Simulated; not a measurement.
The crystal is B2O3 (Cmc2_1).

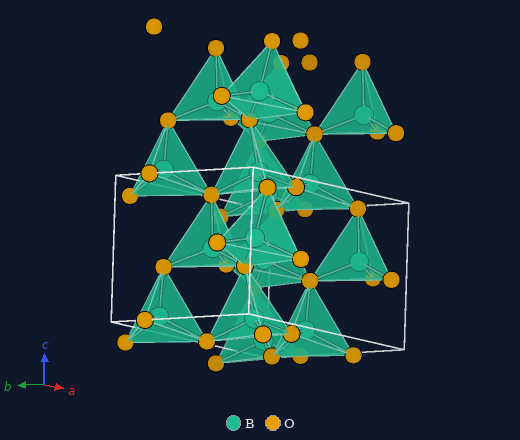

The structure (boron teal, oxygen orange). Bonds to atoms that aren't drawn are left out. 1×1×2 conventional cells are drawn. Some periodic images of atoms are drawn too.

The structure is orthorhombic, space group Cmc2_1 (No. 36). The conventional cell has a = 7.817 Å, b = 4.618 Å, c = 4.133 Å, α = 90.00°, β = 90.00°, γ = 90.00°. Nearest to B lie 4 O at 1.38 to 1.51 Å. O has 2 B at 1.38 Å nearest. O has 3 B at 1.50 to 1.51 Å nearest. Farther neighbours and most contacts between anions are not listed.

```xyz
10
Lattice="3.9087 -2.3092 0.0000 3.9087 2.3092 0.0000 0.0000 0.0000 4.1334" Properties=species:S:1:pos:R:3 pbc="T T T"
B     1.2899   -0.7364    1.7865
B     6.5274    0.7364    3.8532
B     1.2899    0.7364    3.8532
B     6.5274   -0.7364    1.7865
O     3.9087    1.1772    2.0659
O     3.9087   -1.1772    4.1327
O     6.1821    0.6018    2.4039
O     1.6352   -0.6018    0.3372
O     6.1821   -0.6018    0.3372
O     1.6352    0.6018    2.4039
```

The cell and positions are those that the Materials Project relaxed with its own functionals (PBE, PBE+U or r2SCAN), kept fixed. At the settings of the band run the largest force is still 0.20 eV/Å.

Gaps computed with an electronic-structure code without a self-energy: LDA 8.39 eV, r2SCAN 9.37 eV, HSE06 10.64 eV and PBE0 11.41 eV. The mean ε∞ by LDA perturbation theory is 3.03.

What gap should G0W0 on LDA give (6×6×6 mesh, 409 empty bands, screening to 180 eV, PAW set soft_1 files)?

About 11.27 eV: on its mesh the run moves the gap from 8.39 eV by +2.89 eV. Among the scalar-relativistic levels given, PBE0 is nearest (+0.14 eV). One-shot corrections scale roughly with one over ε∞, here 0.33. Bands and cutoff are finite, so the gap is not at the basis limit. The miss can reach some tenths of an eV and take either sign; the mesh is an error of its own.

Wall times in the study that this comes from, which may hold more runs than are used here (B2O3, 10 atoms, k-mesh 6×6×6), all on 1 × NVIDIA H100 80GB HBM3 (shared by up to 6 runs) with 3 threads of AMD EPYC 7R13 (Zen 3), shared host:

| run | level | cutoff | empty bands | screening cutoff | frequencies | wall time |
| --- | --- | --- | --- | --- | --- | --- |
| SCF and bands | LDA | 420 eV | – | – | – | 12 s |
| G0W0 | LDA | 420 eV | 409 | 180 eV | contour deformation | 4.9 min |
| SCF and bands | HSE06 | 420 eV | – | – | – | 58 s |
| SCF and bands | r2SCAN | 500 eV | – | – | – | 9.2 s |
| dielectric response | LDA | 420 eV | – | – | – | 32 s |
| SCF and bands | PBE0 | 420 eV | – | – | – | 69 s |

[Paths, hosts, dates, memory and timing lines, banners, echoed tables and standing remarks are left out of the program output.]

[Logs are printed without paths, hosts, clocks, repeated set-up lines and the standing remarks that a program may print on its own settings, such as how far it seeks lower states.]

[Runs of the session that timed out or met a known fault of the program may be left out.]

[Cells called generated may have been cut or substituted from an entry of the Crystallography Open Database or the Materials Project.]

[Hosts, paths, dates, database ids (printed as entryN), source tags and the programs' standing remarks are cut or masked in the printed files.]
